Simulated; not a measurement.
**Run report: CH$_{5}$AlBF, single-point calculation**

- system: CH$_{5}$AlBF
- method: RKS wB97M-V/def2-TZVPP

The geometry comes from this level: PBE0-D4/def2-TZVP.

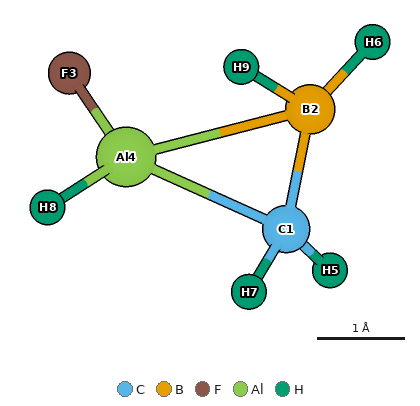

*The input geometry (ball-and-stick view, seen at a tilt; atoms are numbered from 1 in the order of the input). Sticks mark near contacts.*

## Input
```yaml
crystal:
  periodic: [false, false, false]
  atoms:
    - {symbol: C, position_ang: [0.924004, 0.109752, -0.537461]}
    - {symbol: B, position_ang: [0.559739, 0.644411, 0.786400]}
    - {symbol: F, position_ang: [-2.337382, 0.334493, -0.475709]}
    - {symbol: Al, position_ang: [-0.978112, -0.573911, -0.261881]}
    - {symbol: H, position_ang: [1.343852, 0.728751, -1.321829]}
    - {symbol: H, position_ang: [0.599549, 1.776270, 1.150731]}
    - {symbol: H, position_ang: [1.142360, -0.957605, -0.685332]}
    - {symbol: H, position_ang: [-1.098929, -2.132666, -0.124241]}
    - {symbol: H, position_ang: [-0.106200, -0.121066, 1.514059]}
basis:
  gaussian: {orbitals: def2-TZVPP}
hamiltonian: {xc: {name: wB97M-V}}
```

Machine: 2 threads of Arm Neoverse V2, 23 GiB of memory available, shared host.

Command:
```bash
dft run in.yaml --threads 2 --pin off --events-out ev --progress --plain --max-ram 4352MiB
```

## What the program printed
```
Functional definition: wB97M-V
  name "wB97M-V"
  cite "Mardirossian & Head-Gordon, J. Chem. Phys. 144, 214110 (2016) doi:10.1063/1.4952647"
  cite "Becke, J. Chem. Phys. 107, 8554 (1997) doi:10.1063/1.475007"
  cite "Vydrov & Van Voorhis, J. Chem. Phys. 133, 244103 (2010) doi:10.1063/1.3521275"
  # Of w^i u^j: cxij and so on, Table III.
  parameter omega = 0.3/bohr
  parameter cx = 0.15
  parameter cx01 = 1.007
  parameter cx10 = 0.259
  parameter css00 = 0.443
  parameter css04 = -1.437
  parameter css10 = -4.535
  parameter css20 = -3.390
  parameter css43 = 4.278
  parameter cos00 = 1.000
  parameter cos10 = 1.358
  parameter cos20 = 2.924
  parameter cos21 = -8.812
  parameter cos60 = -1.390
  parameter cos61 = 9.142
  parameter b = 6.0
  parameter c = 0.01
  gx(w, u) = 1 - cx + cx01*u + cx10*w
  gss(w, u) = css00 + css04*u^4 + css10*w + css20*w^2 + css43*w^4*u^3
  gos(w, u) = cos00 + cos10*w + (cos20 + cos21*u)*w^2 + (cos60 + cos61*u)*w^6
  exchange = spin_sum(e_x_unif_sr(omega)*gx(b97_w, b97_u_x)) + cx*exact_x_sr(omega) + exact_x_lr(omega)
  correlation = spin_sum(e_c_pw_mod_same_spin*gss(b97_w, b97_u_same))
      + integral(e_c_pw_mod_opposite_spin*gos(b97_w_opposite, b97_u_opposite)) + vv10(b, c)
1072 factors; their error is unknown
280 factors; integrals over basis functions are off by at most 9.5e-6 eV
mean field evaluation 1: about -11104.7447 eV, gradient 5.2e1 eV
mean field evaluation 2: about -11105.5581 eV, gradient 5.3e1 eV
mean field evaluation 4: about -11110.1356 eV, gradient 2.4e0 eV
mean field evaluation 8: about -11110.1544 eV, gradient 2.5e-2 eV
mean field evaluation 16: about -11110.1568 eV, gradient 2.5e-5 eV
mean field -11110.15678277 eV, -408.2907310322 hartree, gradient 2.6e-5 eV, S^2 0.000000; 0 other end points of the search recorded, 0 dependent functions left out
reference -11110.15683846 eV, -408.2907330787 hartree; 19, 19 occupied and 186, 186 virtual orbitals, 1072 factors
Total energy: -11110.15683846 eV, -408.2907330787 hartree
```

## Key numbers

```tsv
quantity	value
outcome	converged
total energy	−11110.1568 eV
SCF solution under orbital rotations	stable
wall time	9 s (CPU time 17 s)
peak memory	0.43 GiB
```
